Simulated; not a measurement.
# YSi2Ir2: the cost of one run

All numbers are computed with an electronic-structure code through its Python package. Level of theory: DFT LDA, plane waves, PAW.

## Step 1: Starting point

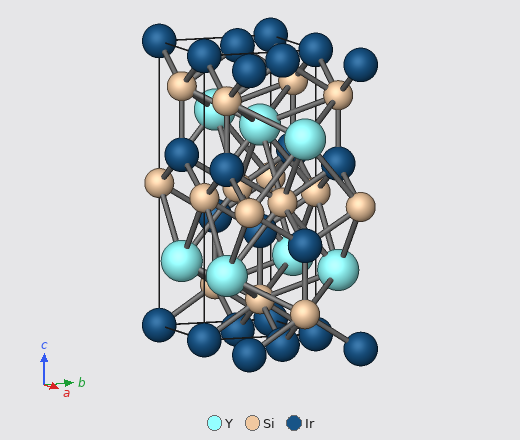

The structure that the script starts from, seen slightly off an axis (yttrium teal, silicon light orange, iridium blue). 2×1×1 cells are drawn. Atoms on cell faces are repeated.

The script holds or builds the structure itself.

## Step 2: Script

The input, ysi2ir2_eos.py:

```python
"""Bulk modulus of YSi2Ir2 from an E(V) curve."""

import dft as az
import numpy as np
from pymatgen.analysis.eos import EOS

VECTORS = np.array([
    [4.072, 0.0, 0.0],
    [0.0, 4.072, 0.0],
    [0.0, 0.0, 9.72],
])
SITES = [
    ("Y", [0.5, 0.0, 0.252]),
    ("Y", [0.0, 0.5, 0.748]),
    ("Si", [0.0, 0.0, 0.5]),
    ("Si", [0.5, 0.5, 0.5]),
    ("Si", [0.5, 0.0, 0.867]),
    ("Si", [0.0, 0.5, 0.133]),
    ("Ir", [0.0, 0.0, 0.0]),
    ("Ir", [0.5, 0.5, 0.0]),
    ("Ir", [0.5, 0.0, 0.626]),
    ("Ir", [0.0, 0.5, 0.374]),
]


def build(cell):
    crystal = az.Crystal(lattice=az.Lattice.of(cell))
    for symbol, position in SITES:
        crystal = crystal.atom(symbol, position)
    return crystal

# scale the volume, keep shape and fractions
volumes, energies, pressures = [], [], []
for scale in np.linspace(0.95, 1.07, 5):
    cell = VECTORS * scale ** (1 / 3)
    setup = (
        build(cell).calculation()
        .occupations("cold", width=0.1)
        .functional("LDA")
        .basis(470)
        .pseudopotentials("paw")
        .kpoints(7, 7, 3)
        .stress()
    )
    r = setup.run(threads=1).report
    volumes.append(abs(np.linalg.det(cell)) / len(SITES))
    energies.append(r["free_energy_ev"] / len(SITES))
    pressures.append(np.trace(r["stress_gpa"]) / 3)
    print(f"V = {volumes[-1]:8.4f} A^3/atom  F = {energies[-1]:.5f} eV/atom  P = {pressures[-1]:8.3f} GPa")

for form in ["murnaghan"]:
    fit = EOS(eos_name=form).fit(volumes, energies)
    print(f"{form:18s} V0 {fit.v0:8.4f} A^3/atom  B0 {fit.b0_GPa:7.1f} GPa  B1 {fit.b1:5.2f}")
```

## Step 3: The input behind the calls

The package turns the script's settings into the engine's input (first run):

```yaml
crystal:
  lattice:
    - [4.0029697151856265, 0.0, 0.0]
    - [0.0, 4.0029697151856265, 0.0]
    - [0.0, 0.0, 9.555222404617949]
  atoms:
    - { symbol: "Y", position: [0.5, 0.0, 0.252] }
    - { symbol: "Y", position: [0.0, 0.5, 0.748] }
    - { symbol: Si, position: [0.0, 0.0, 0.5] }
    - { symbol: Si, position: [0.5, 0.5, 0.5] }
    - { symbol: Si, position: [0.5, 0.0, 0.867] }
    - { symbol: Si, position: [0.0, 0.5, 0.133] }
    - { symbol: Ir, position: [0.0, 0.0, 0.0] }
    - { symbol: Ir, position: [0.5, 0.5, 0.0] }
    - { symbol: Ir, position: [0.5, 0.0, 0.626] }
    - { symbol: Ir, position: [0.0, 0.5, 0.374] }
basis:
  ecutwfc: 470.0
kpoints:
  mp_grid:
    grid: [7, 7, 3]
hamiltonian:
  xc: lda
  pseudopotentials:
    kind: paw
scf:
  occupations:
    method: cold
    width: 0.1
output:
  stress: true
```

## Step 4: Running it

Command:

```bash
python ysi2ir2_eos.py
```

Q: Estimate wall time and peak memory on 1 thread of Intel Xeon Platinum 8488C (Sapphire Rapids), shared host.

About 40 s, with a peak of 0.71 GiB.
